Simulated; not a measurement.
# Bromine, solid Br2 (Cmce) under RPBE: from relaxation to bulk modulus

Aim: take bromine in the solid Br2 (Cmce) structure, relax it, solve it on a dense k-mesh, switch on spin-orbit coupling, then scale the cell to 7 volumes from 88 to 112 % of the relaxed one and try a fit of the equation of state. The k-meshes are 5×5×2 for the relaxation; 7×7×4 for the dense run; 5×5×3 for spin-orbit coupling; 7×7×4 for the volumes. It starts from a measured cell (COD).

Method: DFT RPBE, plane waves (420 eV) with PAW, scalar-relativistic; PAW files made under PBE, frozen cores solved again for the functional.

## (1) Starting point

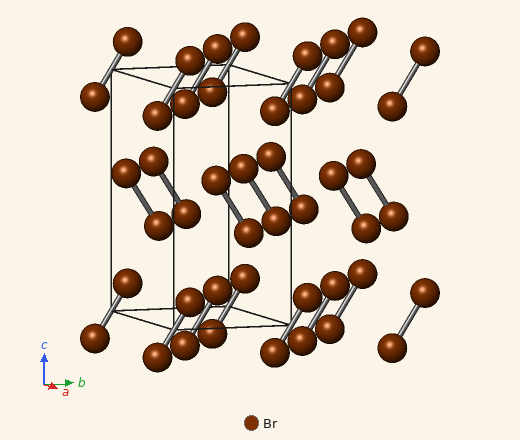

Start, viewed slightly off an axis; bromine brown. 1×2×1 conventional cells are drawn; the run uses a primitive one. Molecules are drawn whole.

Structure file:

```xyz
4
Lattice="3.2836 -2.2339 0.0000 3.2836 2.2339 0.0000 0.0000 0.0000 8.6938" Properties=species:S:1:pos:R:3 pbc="T T T"
Br    3.2836   -1.6129    0.9685
Br    3.2836   -0.6210    5.3154
Br    3.2836    1.6129    7.7253
Br    3.2836    0.6210    3.3784
```

## (2) Geometry optimisation

input.yaml

```yaml
crystal:
  lattice:
    - [3.2836, -2.2339, 0.0]
    - [3.2836, 2.2339, 0.0]
    - [0.0, 0.0, 8.6938]
  atoms:
    - { symbol: Br, position: [0.861, 0.139, 0.1114] }
    - { symbol: Br, position: [0.639, 0.361, 0.6114] }
    - { symbol: Br, position: [0.139, 0.861, 0.8886] }
    - { symbol: Br, position: [0.361, 0.639, 0.3886] }
hamiltonian:
  xc: rpbe
  pseudopotentials:
    kind: paw
    paw:
      Br: "pseudopotentials/Br.paw"
basis:
  ecutwfc: 420
  fft_grid_basis: typed
kpoints:
  mp_grid: { grid: [5, 5, 2], shift: [0, 0, 0] }
magnetization:
  spin_polarized: false
scf:
  occupations: { method: fermi_dirac, width: 0.05 }
relax:
  max_steps: 60
  f_tol: 0.01
  cell: {}
```

Log:

```text
Engine: dft, x86_64-unknown-linux-gnu
Pseudopotentials: kind: paw
Pseudopotential: Br, paw, valence charge 7, recommended cutoff 420 eV (normal), <dir>
Functional definition: RPBE
  parameter kappa = 0.804
  parameter beta = 0.06672455060314922
  exchange = rpbe_x(kappa = kappa, mu = beta*pi^2/3)
  correlation = pbe_c(beta = beta)
Crystal: 4 atoms, lattice volume = 127.542 Å³
Basis set: ecut = 420 eV, 2509 PW (Γ), exchange–correlation on 54×54×120 points (8 copies of the dense FFT grid, shifted against one another)
Bands: 18, of which v1, the nominal top of the filled ones, is band 14 counted from 1 (13 counted from 0)
Symmetry: 8 space group operations
Space group: Cmce (ITA 64), of the structure as read, at distance tolerance 5.0e-5 Å
k-points: 18 of 50
Non-local potential: Br, projectors of the file, l = 0: 2, l = 1: 2, l = 2: 2
PAW form: soft (Blöchl's): semilocal exchange-correlation on the pseudo side does not see the compensation charge
PAW frozen core: Br, regenerated for the run's functional, and the local potential with it (the file was generated under x = pbe(κ = 0.804, μ = 0.2195149727645171), c = pbe(β = 0.06672455060314922))
PAW one-centre angular grid: Br, 110 points (default); XC on 64 Gauss nodes
Initial density: superposition of atomic densities (neutral atoms: chi_scale 0, normalization atom), corrected by the library's trained network
Initial wavefunctions: pseudopotential atomic-orbital guess
Functional: x = rpbe, c = pbe(β = 0.06672455060314922)
SCF iter   1: F=—  HF=-11157.555658 eV  |F-HF|=—  |Δ(HF+E_count)|=         —  Δρ=2.48e-3  dr2=7.40e-3  ethr=1.77e-3  ⟨swp⟩=6.6  Hψ=1939  notcnv=0
preconditioner: auto → Resta (q_TF=auto, 2.119 Å⁻¹)  ε∞=3.6  [insulator: Δε(μ)=1.863 eV  Ē_g=10.701 eV  σ=0.050 eV  W_gap=1.00  n_scr=22 (ndim 8)  ℏωp=17.4 eV  f_vac=0.000  D(μ)=0.00/eV (n_scr^D=0)  ε∞_Penn≈3.6]
SCF iter   2: F=—  HF=-11157.557413 eV  |F-HF|=—  |Δ(HF+E_count)|=   1.76e-3  Δρ=1.40e-3  dr2=2.53e-3  ethr=2.64e-5  ⟨swp⟩=1.8  Hψ=616  notcnv=0
SCF iter   3: F=—  HF=-11157.558641 eV  |F-HF|=—  |Δ(HF+E_count)|=   1.23e-3  Δρ=2.11e-4  dr2=6.33e-5  ethr=9.04e-6  ⟨swp⟩=2.2  Hψ=518  notcnv=0
SCF iter   4: F=—  HF=-11157.558786 eV  |F-HF|=—  |Δ(HF+E_count)|=   1.45e-4  Δρ=5.83e-5  dr2=6.14e-6  ethr=2.26e-7  ⟨swp⟩=2.0  Hψ=564  notcnv=0
SCF iter   5: F=—  HF=-11157.558802 eV  |F-HF|=—  |Δ(HF+E_count)|=   1.58e-5  Δρ=2.02e-5  dr2=4.16e-7  ethr=2.19e-8  ⟨swp⟩=2.0  Hψ=544  notcnv=0
SCF iter   6: F=-11157.558805 eV  HF=-11157.558805 eV  |F-HF|=4.36e-8  |Δ(HF+E_count)|=   3.07e-6  Δρ=2.87e-6  dr2=9.00e-9  ethr=3.57e-10  ⟨swp⟩=5.8  Hψ=1423  notcnv=0
SCF 1 converged in 6 iterations: F = -11157.558805 eV  dr2 = 9.00e-9
relax step   1: F+E_penalty+E_count = -11157.55880512 eV  Δ(F+E_penalty+E_count) = +0.000e0 eV  max|allowed force component| = 6.438e-1 eV/Å  Δτ_max = 0.0000 Å  P = +3.986 GPa  Ω = 127.542 Å³  (6 SCF iters, dr2 threshold 1.00e-7 eV, accepted)
Crystal: 4 atoms, lattice volume = 141.313 Å³
Basis set: ecut = 420 eV, 2757 PW (Γ), exchange–correlation on 54×54×120 points (8 copies of the dense FFT grid, shifted against one another)
Initial density: handed on by an earlier stage of this run
Initial wavefunctions: those handed on with the density
iter 1 solved again at ethr=3.33e-5 eV; its pass at ethr=3.10e-3 eV (dr2=9.34e-3 eV) is discarded
SCF iter   1: F=—  HF=-11157.788622 eV  |F-HF|=—  |Δ(HF+E_count)|=         —  Δρ=3.08e-3  dr2=1.01e-2  ethr=3.33e-5  ⟨swp⟩=2.8  Hψ=2513  notcnv=0
preconditioner: auto → Resta (q_TF=auto, 2.083 Å⁻¹)  ε∞=3.5  [insulator: Δε(μ)=1.625 eV  Ē_g=10.410 eV  σ=0.050 eV  W_gap=1.00  n_scr=22 (ndim 8)  ℏωp=16.5 eV  f_vac=0.005  D(μ)=0.00/eV (n_scr^D=0)  ε∞_Penn≈3.5]
SCF iter   2: F=—  HF=-11157.787864 eV  |F-HF|=—  |Δ(HF+E_count)|=   7.58e-4  Δρ=1.66e-3  dr2=2.94e-3  ethr=3.33e-5  ⟨swp⟩=1.3  Hψ=387  notcnv=0
SCF iter   3: F=—  HF=-11157.788334 eV  |F-HF|=—  |Δ(HF+E_count)|=   4.70e-4  Δρ=2.07e-4  dr2=5.46e-5  ethr=1.05e-5  ⟨swp⟩=2.3  Hψ=587  notcnv=0
SCF iter   4: F=—  HF=-11157.788412 eV  |F-HF|=—  |Δ(HF+E_count)|=   7.80e-5  Δρ=4.63e-5  dr2=3.39e-6  ethr=1.95e-7  ⟨swp⟩=2.0  Hψ=504  notcnv=0
iter 5 did not close the SCF: its close was put off for the readings that it lacked (scf_convergence_deferred on its scf_iter line)
SCF iter   5: F=-11157.788422 eV  HF=-11157.788422 eV  |F-HF|=4.38e-7  |Δ(HF+E_count)|=   9.62e-6  Δρ=9.08e-6  dr2=1.28e-7  ethr=1.21e-8  ⟨swp⟩=2.0  Hψ=570  notcnv=0
SCF iter   6: F=-11157.788422 eV  HF=-11157.788422 eV  |F-HF|=2.23e-8  |Δ(HF+E_count)|=   5.09e-7  Δρ=1.78e-6  dr2=5.28e-9  ethr=4.58e-10  ⟨swp⟩=3.0  Hψ=1393  notcnv=0
SCF 2 converged in 6 iterations: F = -11157.788422 eV  dr2 = 5.28e-9
relax step   2: F+E_penalty+E_count = -11157.78842246 eV  Δ(F+E_penalty+E_count) = -2.296e-1 eV  max|allowed force component| = 5.190e-2 eV/Å  Δτ_max = 0.0238 Å  P = +1.431 GPa  Ω = 141.313 Å³  energy of the carried Pulay correction = -7.177e-4 eV  (6 SCF iters, dr2 threshold 4.00e-7 eV, accepted)
Crystal: 4 atoms, lattice volume = 152.101 Å³
Basis set: ecut = 420 eV, 2963 PW (Γ), exchange–correlation on 54×54×120 points (8 copies of the dense FFT grid, shifted against one another)
iter 1 solved again at ethr=4.20e-5 eV; its pass at ethr=3.10e-3 eV (dr2=1.18e-2 eV) is discarded
SCF iter   1: F=—  HF=-11157.894740 eV  |F-HF|=—  |Δ(HF+E_count)|=         —  Δρ=3.64e-3  dr2=1.30e-2  ethr=4.20e-5  ⟨swp⟩=2.5  Hψ=2464  notcnv=0
preconditioner: auto → Resta (q_TF=auto, 2.058 Å⁻¹)  ε∞=3.4  [insulator: Δε(μ)=1.582 eV  Ē_g=10.302 eV  σ=0.050 eV  W_gap=1.00  n_scr=22 (ndim 8)  ℏωp=15.9 eV  f_vac=0.025  D(μ)=0.00/eV (n_scr^D=0)  ε∞_Penn≈3.4]
SCF iter   2: F=—  HF=-11157.892749 eV  |F-HF|=—  |Δ(HF+E_count)|=   1.99e-3  Δρ=1.90e-3  dr2=3.55e-3  ethr=4.20e-5  ⟨swp⟩=1.5  Hψ=442  notcnv=0
SCF iter   3: F=—  HF=-11157.892560 eV  |F-HF|=—  |Δ(HF+E_count)|=   1.89e-4  Δρ=2.00e-4  dr2=5.63e-5  ethr=1.27e-5  ⟨swp⟩=2.0  Hψ=576  notcnv=0
SCF iter   4: F=—  HF=-11157.892590 eV  |F-HF|=—  |Δ(HF+E_count)|=   2.98e-5  Δρ=5.18e-5  dr2=4.23e-6  ethr=2.01e-7  ⟨swp⟩=2.2  Hψ=516  notcnv=0
SCF iter   5: F=-11157.892597 eV  HF=-11157.892597 eV  |F-HF|=3.09e-7  |Δ(HF+E_count)|=   7.35e-6  Δρ=8.67e-6  dr2=1.41e-7  ethr=1.43e-9  ⟨swp⟩=5.4  Hψ=1408  notcnv=0
SCF 3 converged in 5 iterations: F = -11157.892597 eV  dr2 = 1.41e-7
relax step   3: F+E_penalty+E_count = -11157.89259741 eV  Δ(F+E_penalty+E_count) = -1.042e-1 eV  max|allowed force component| = 4.300e-2 eV/Å  Δτ_max = 0.0356 Å  P = +0.804 GPa  Ω = 152.101 Å³  energy of the carried Pulay correction = -1.231e-3 eV  (5 SCF iters, dr2 threshold 4.00e-7 eV, accepted)
[... from here on, the SCF cycles and remarks between the steps are left out ...]
relax step   4: F+E_penalty+E_count = -11157.95821724 eV  Δ(F+E_penalty+E_count) = -6.562e-2 eV  max|allowed force component| = 3.155e-2 eV/Å  Δτ_max = 0.0216 Å  P = +0.434 GPa  Ω = 163.629 Å³  energy of the carried Pulay correction = -1.738e-3 eV  (5 SCF iters, dr2 threshold 4.00e-7 eV, accepted)
relax step   5: F+E_penalty+E_count = -11157.98951033 eV  Δ(F+E_penalty+E_count) = -3.129e-2 eV  max|allowed force component| = 1.013e-2 eV/Å  Δτ_max = 0.0250 Å  P = +0.156 GPa  Ω = 175.374 Å³  energy of the carried Pulay correction = -2.215e-3 eV  (5 SCF iters, dr2 threshold 4.00e-7 eV, accepted)
relax step   6: F+E_penalty+E_count = -11157.99178099 eV  Δ(F+E_penalty+E_count) = -2.271e-3 eV  max|allowed force component| = 8.942e-3 eV/Å  Δτ_max = 0.0062 Å  P = -0.011 GPa  Ω = 179.988 Å³  energy of the carried Pulay correction = -2.393e-3 eV  (5 SCF iters, dr2 threshold 1.22e-7 eV, accepted)
relax step   7: F+E_penalty+E_count = -11158.02358318 eV  Δ(F+E_penalty+E_count) = -3.180e-2 eV  max|allowed force component| = 9.255e-3 eV/Å  Δτ_max = 0.0000 Å  P = +0.282 GPa  Ω = 179.988 Å³  stress off target by 5.88e-1 GPa  SCF on the basis re-selected at this cell (its energy is not comparable with the rows above)  (6 SCF iters)
relax step   8: F+E_penalty+E_count = -11158.04411823 eV  Δ(F+E_penalty+E_count) = -2.054e-2 eV  max|allowed force component| = 6.163e-3 eV/Å  Δτ_max = 0.0069 Å  P = +0.205 GPa  Ω = 188.754 Å³  energy of the carried Pulay correction = -3.565e-4 eV  (5 SCF iters, dr2 threshold 4.00e-7 eV, accepted)
relax step   9: F+E_penalty+E_count = -11158.05961240 eV  Δ(F+E_penalty+E_count) = -1.549e-2 eV  max|allowed force component| = 3.124e-2 eV/Å  Δτ_max = 0.0080 Å  P = +0.044 GPa  Ω = 198.445 Å³  energy of the carried Pulay correction = -8.480e-4 eV  (5 SCF iters, dr2 threshold 4.00e-7 eV, accepted)
relax step  10: F+E_penalty+E_count = -11158.06776859 eV  Δ(F+E_penalty+E_count) = -8.156e-3 eV  max|allowed force component| = 8.121e-3 eV/Å  Δτ_max = 0.0115 Å  P = +0.064 GPa  Ω = 204.820 Å³  energy of the carried Pulay correction = -1.212e-3 eV  (6 SCF iters, dr2 threshold 1.52e-7 eV, accepted)
relax step  11: F+E_penalty+E_count = -11158.06928729 eV  Δ(F+E_penalty+E_count) = -1.519e-3 eV  max|allowed force component| = 4.747e-3 eV/Å  Δτ_max = 0.0113 Å  P = -0.004 GPa  Ω = 210.237 Å³  energy of the carried Pulay correction = -1.593e-3 eV  (6 SCF iters, dr2 threshold 3.13e-8 eV, accepted)
relax step  12: F+E_penalty+E_count = -11158.06944388 eV  Δ(F+E_penalty+E_count) = -1.566e-4 eV  max|allowed force component| = 3.989e-3 eV/Å  Δτ_max = 0.0054 Å  P = -0.000 GPa  Ω = 210.631 Å³  energy of the carried Pulay correction = -1.614e-3 eV  (7 SCF iters, accepted)
relax step  13: F+E_penalty+E_count = -11158.07340748 eV  Δ(F+E_penalty+E_count) = -3.964e-3 eV  max|allowed force component| = 3.710e-3 eV/Å  Δτ_max = 0.0000 Å  P = +0.029 GPa  Ω = 210.631 Å³  stress off target by 8.89e-2 GPa  SCF on the basis re-selected at this cell (its energy is not comparable with the rows above)  (5 SCF iters)
relax step  14: F+E_penalty+E_count = -11158.07532210 eV  Δ(F+E_penalty+E_count) = -1.915e-3 eV  max|allowed force component| = 2.153e-3 eV/Å  Δτ_max = 0.0031 Å  P = +0.015 GPa  Ω = 213.921 Å³  energy of the carried Pulay correction = -1.007e-4 eV  (6 SCF iters, dr2 threshold 1.97e-8 eV, accepted)
relax step  15: F+E_penalty+E_count = -11158.07686424 eV  Δ(F+E_penalty+E_count) = -1.542e-3 eV  max|allowed force component| = 3.020e-3 eV/Å  Δτ_max = 0.0042 Å  P = +0.001 GPa  Ω = 219.395 Å³  energy of the carried Pulay correction = -2.876e-4 eV  (6 SCF iters, dr2 threshold 8.05e-9 eV, accepted)
relax step  16: F+E_penalty+E_count = -11158.07698476 eV  Δ(F+E_penalty+E_count) = -1.205e-4 eV  max|allowed force component| = 2.542e-3 eV/Å  Δτ_max = 0.0026 Å  P = -0.003 GPa  Ω = 221.275 Å³  energy of the carried Pulay correction = -3.558e-4 eV  (7 SCF iters, accepted)
relax step  17: F+E_penalty+E_count = -11158.07700240 eV  Δ(F+E_penalty+E_count) = -1.764e-5 eV  max|allowed force component| = 1.589e-3 eV/Å  Δτ_max = 0.0013 Å  P = -0.004 GPa  Ω = 221.367 Å³  energy of the carried Pulay correction = -3.576e-4 eV  (6 SCF iters, accepted)
Basis set: ecut = 420 eV, 4303 PW (Γ), exchange–correlation on 80×80×128 points (8 copies of the dense FFT grid, shifted against one another)
iter 1 solved again at ethr=3.93e-7 eV; its pass at ethr=3.10e-3 eV (dr2=1.10e-4 eV) is discarded
SCF iter   1: F=—  HF=-11158.077213 eV  |F-HF|=—  |Δ(HF+E_count)|=         —  Δρ=1.50e-5  dr2=5.78e-8  ethr=3.93e-7  ⟨swp⟩=4.2  Hψ=3063  notcnv=0
eigensolver tolerance schedule: the retry pair's looser diagonalisation over-reported the residual by 1903.39 of it (diagonalisation noise at 0.32 of the residual, at the tolerance the schedule requests for it); recorded, not acted on — ethr = c·dr2/N_el stays at c = 1.0e-1
preconditioner: auto → Resta (q_TF=auto, 1.933 Å⁻¹)  ε∞=2.8  [insulator: Δε(μ)=1.702 eV  Ē_g=9.791 eV  σ=0.050 eV  W_gap=1.00  n_scr=26 (ndim 8)  ℏωp=13.2 eV  f_vac=0.291  D(μ)=0.00/eV (n_scr^D=0)  ε∞_Penn≈2.8]
SCF iter   2: F=—  HF=-11158.077228 eV  |F-HF|=—  |Δ(HF+E_count)|=   1.48e-5  Δρ=8.00e-6  dr2=1.62e-8  ethr=2.06e-10  ⟨swp⟩=2.9  Hψ=751  notcnv=0
SCF iter   3: F=—  HF=-11158.077228 eV  |F-HF|=—  |Δ(HF+E_count)|=   1.10e-7  Δρ=1.13e-6  dr2=1.31e-9  ethr=5.78e-11  ⟨swp⟩=2.0  Hψ=576  notcnv=0
SCF iter   4: F=—  HF=-11158.077228 eV  |F-HF|=—  |Δ(HF+E_count)|=   2.54e-9  Δρ=2.40e-7  dr2=1.07e-10  ethr=4.68e-12  ⟨swp⟩=2.0  Hψ=504  notcnv=0
SCF iter   5: F=-11158.077228 eV  HF=-11158.077228 eV  |F-HF|=7.28e-12  |Δ(HF+E_count)|=  5.82e-11  Δρ=6.40e-8  dr2=5.59e-12  ethr=1.00e-12  ⟨swp⟩=5.0  Hψ=1336  notcnv=0
SCF 18 converged in 5 iterations: F = -11158.077228 eV  dr2 = 5.59e-12
relax step  18: F+E_penalty+E_count = -11158.07722824 eV  Δ(F+E_penalty+E_count) = -2.258e-4 eV  max|allowed force component| = 1.556e-3 eV/Å  Δτ_max = 0.0000 Å  P = -0.006 GPa  Ω = 221.367 Å³  stress off target by 1.03e-2 GPa  SCF on the basis re-selected at this cell (its energy is not comparable with the rows above)  (5 SCF iters)
basis re-selected at this cell: Δ(F+E_penalty+E_count) = -2.258e-4 eV, ΔP = -0.002 GPa vs the last step (what re-selecting the basis moved, of the pressure what is left beyond the Pulay correction that the steps carried, after the strain that the cell walked since its last selection, with what the two solves' SCF thresholds leave and, on support functions, any second-order correction that the steps lacked; it is no measure of the basis error at this ecutwfc). The dense FFT grid was sized anew with the basis: this SCF ran on 40×40×64 points, the steps before it on 36×36×64, so part of this shift can come from that change (see relax.cell in the input reference). This SCF's stress stands 1.03e-2 GPa from its target on what of the cell is left free (relax.cell.stress_tol is 5.00e-2 GPa) and its largest allowed force component is 1.56e-3 eV/Å (relax.f_tol is 1.00e-2 eV/Å): within both
SCF converged after 5 iterations
Free energy (F): -11158.077228 eV
Harris-Foulkes:  -11158.077228 eV  (|F-HF|=7.28e-12)
Internal energy: -11158.077228 eV  (E = F + TS)
E sigma→0 (E₀):  -11158.077228 eV
Entropy (-TS):   -0.000000 eV (-0.000 meV/atom)
Fermi energy:    -0.860655 eV
--- Per-component energies (eV) ---
  E_band       = -195.886884
  E_kinetic    = 524.858746
  E_local      = -1370.495656  (includes V_loc(G=0)·N_el)
  E_nonlocal   = 278.149736
  E_hartree    = 411.103606
  E_xc         = -1053.552864
  E_vxc        = -404.110565  (∫ρ·V_xc dr)
  E_paw        = -9010.208852  (= ΣΔE_a)
  E_vpaw       = -46.496385  (= ΣTr[D̂ρ^β])
  E_aug_tail   = -0.000000  (compensation charges beyond the density's cutoff)
  E_ewald      = -937.693973
  E_core_change = -0.237973  (= ΣΔE_core)
  E_smearing   = -0.000000  (= −TS)
  E_closure    = 0.000000  (closes the sum)
  Σ components = -11158.077228   (vs F -11158.077228, Δ=0.00e0)
--- Forces (eV/Å), atoms counted from 1 ---
  atom   1  Br     0.00000000     0.00155606     0.00074256
  atom   2  Br     0.00000000    -0.00155606     0.00074256
  atom   3  Br     0.00000000    -0.00155606    -0.00074256
  atom   4  Br     0.00000000     0.00155606    -0.00074256
  max |Σ_I F_I| component: 0.00e0 eV/Å
--- Stress (GPa, compression-positive) ---
       -0.003825       0.000000      -0.000000
        0.000000      -0.010343       0.000000
       -0.000000       0.000000      -0.003603
  P = ⅓ Tr σ = -0.0059 GPa (-0.059 kbar)
--- Relaxed structure (15 steps of the walk, 15 accepted, 3 SCFs on fresh bases) ---
  F+E_penalty+E_count = -11158.07722824 eV   max|allowed force component| = 1.556e-3 eV/Å   (the final SCF, on the basis selected at the relaxed cell)
  cell:  # Å, volume = 221.3674 Å³
    - [4.874461961844556, -2.476652146368802, -1.9937625970218863e-35]
    - [4.874461961844556, 2.476652146368802, 5.236539645669348e-33]
    - [6.125638204955196e-33, 1.0228470859076069e-32, 9.168365948806013]
  atoms:
    - { symbol: Br, position: [0.8834900890317483, 0.11650991096825175, 0.11140934799912604] }
    - { symbol: Br, position: [0.6165099109682516, 0.38349008903174836, 0.611409347999126] }
    - { symbol: Br, position: [0.11650991096825175, 0.8834900890317483, 0.888590652000874] }
    - { symbol: Br, position: [0.38349008903174836, 0.6165099109682516, 0.38859065200087406] }
```

It took 66 s on 1 thread of an x86-64 CPU, shared host; peak memory 0.63 GiB.

Step by step:

| step | energy change (meV/atom) | largest force (eV/Å) | pressure (GPa) | volume (Å³/atom) |
| --- | --- | --- | --- | --- |
| 1 | 0.00 | 0.6438 | 3.99 | 31.886 |
| 2 | -57.40 | 0.0519 | 1.43 | 35.328 |
| 3 | -83.45 | 0.0430 | 0.80 | 38.025 |
| 4 | -99.85 | 0.0316 | 0.43 | 40.907 |
| 5 | -107.68 | 0.0101 | 0.16 | 43.844 |
| 6 | -108.24 | 0.0089 | -0.01 | 44.997 |
| 7 | -116.19 | 0.0093 | 0.28 | 44.997 |
| 8 | -121.33 | 0.0062 | 0.20 | 47.188 |
| 9 | -125.20 | 0.0312 | 0.04 | 49.611 |
| 10 | -127.24 | 0.0081 | 0.06 | 51.205 |
| 11 | -127.62 | 0.0047 | 0.00 | 52.559 |
| 12 | -127.66 | 0.0040 | 0.00 | 52.658 |
| 13 | -128.65 | 0.0037 | 0.03 | 52.658 |
| 14 | -129.13 | 0.0022 | 0.02 | 53.480 |
| 15 | -129.51 | 0.0030 | 0.00 | 54.849 |
| 16 | -129.54 | 0.0025 | 0.00 | 55.319 |
| 17 | -129.55 | 0.0016 | 0.00 | 55.342 |
| 18 | -129.61 | 0.0016 | -0.01 | 55.342 |

Steps that repeat a cell are solved on a basis chosen anew, so their changes of energy are no gain of the relaxation.

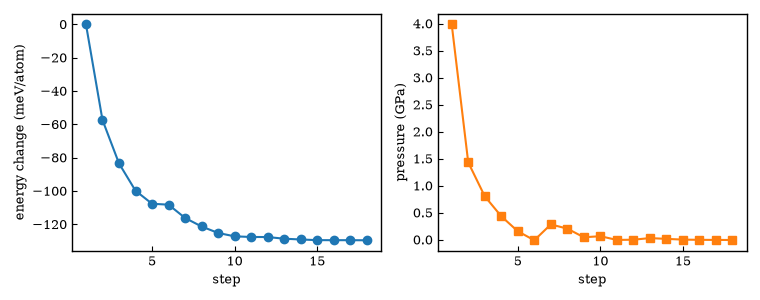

Energy and pressure over the accepted steps.

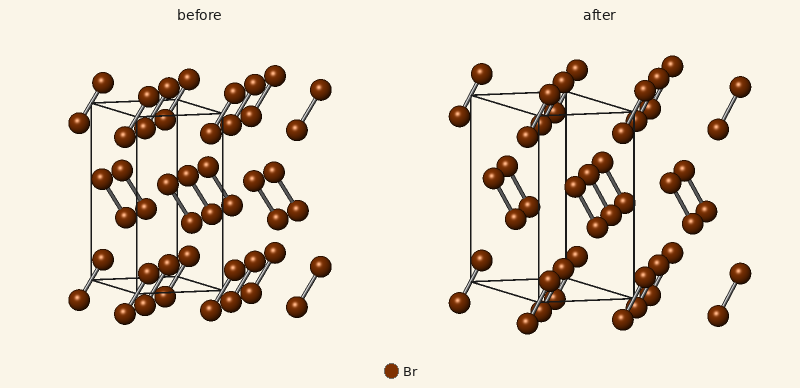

Before and after, at one scale. The cells drawn are those of the first picture.

Changes in the cell that was computed:

|  | before | after | change |
| --- | --- | --- | --- |
| a (Å) | 3.971 | 5.468 | +37.7 % |
| b (Å) | 3.971 | 5.468 | +37.7 % |
| c (Å) | 8.694 | 9.168 | +5.5 % |
| γ (°) | 68.46 | 53.87 | -21.3 % |
| volume (Å³/atom) | 31.886 | 55.342 | +73.6 % |
| shortest distance (Å) | 2.301 | 2.346 | +2.0 % |
| space group (spins left aside) | Cmce | Cmce | same |

Without a dispersion term the weakly bound parts drift apart on a nearly flat energy curve, so this spacing is not a real equilibrium.

## (3) Single point on a dense mesh

input.yaml

```yaml
crystal:
  lattice:
    - [4.8744619618, -2.4766521464, 0.0]
    - [4.8744619618, 2.4766521464, 0.0]
    - [0.0, 0.0, 9.1683659488]
  atoms:
    - { symbol: Br, position: [0.883490089, 0.116509911, 0.111409348] }
    - { symbol: Br, position: [0.616509911, 0.383490089, 0.611409348] }
    - { symbol: Br, position: [0.116509911, 0.883490089, 0.888590652] }
    - { symbol: Br, position: [0.383490089, 0.616509911, 0.388590652] }
hamiltonian:
  xc: rpbe
  pseudopotentials:
    kind: paw
    paw:
      Br: "pseudopotentials/Br.paw"
basis:
  ecutwfc: 420
  fft_grid_basis: typed
kpoints:
  mp_grid: { grid: [7, 7, 4], shift: [0, 0, 0] }
magnetization:
  spin_polarized: false
scf:
  occupations: { method: fermi_dirac, width: 0.05 }
```

Log, shortened:

```text
[...]
[... 3 set-up lines as earlier in the session ...]
[...]
Crystal: 4 atoms, lattice volume = 221.367 Å³
Basis set: ecut = 420 eV, 4303 PW (Γ)
Bands: 18, of which v1, the nominal top of the filled ones, is band 14 counted from 1 (13 counted from 0)
[... 1 set-up line as earlier in the session ...]
Space group: Cmce (ITA 64), of the structure as read, at distance tolerance 6.0e-5 Å
k-points: 48 of 196
[...]
SCF iter   1: F=—  HF=-11158.074999 eV  |F-HF|=—  |Δ(HF+E_count)|=         —  Δρ=1.53e-3  dr2=3.61e-3  ethr=1.77e-3  ⟨swp⟩=7.1  Hψ=5315  notcnv=0
[...]
SCF iter   6: F=-11158.077430 eV  HF=-11158.077430 eV  |F-HF|=3.88e-9  |Δ(HF+E_count)|=   5.37e-8  Δρ=1.64e-6  dr2=1.11e-8  ethr=3.57e-10  ⟨swp⟩=3.0  Hψ=2113  notcnv=0
[...]
SCF converged after 6 iterations
Free energy (F): -11158.077430 eV
[...]
E sigma→0 (E₀):  -11158.077430 eV
Entropy (-TS):   -0.000000 eV (-0.000 meV/atom)
Fermi energy:    -0.860148 eV
[...]
```

Run time: 11 s. Hardware: 1 thread of an x86-64 CPU, shared host; peak memory 0.66 GiB.

[end of part 1 of 2]
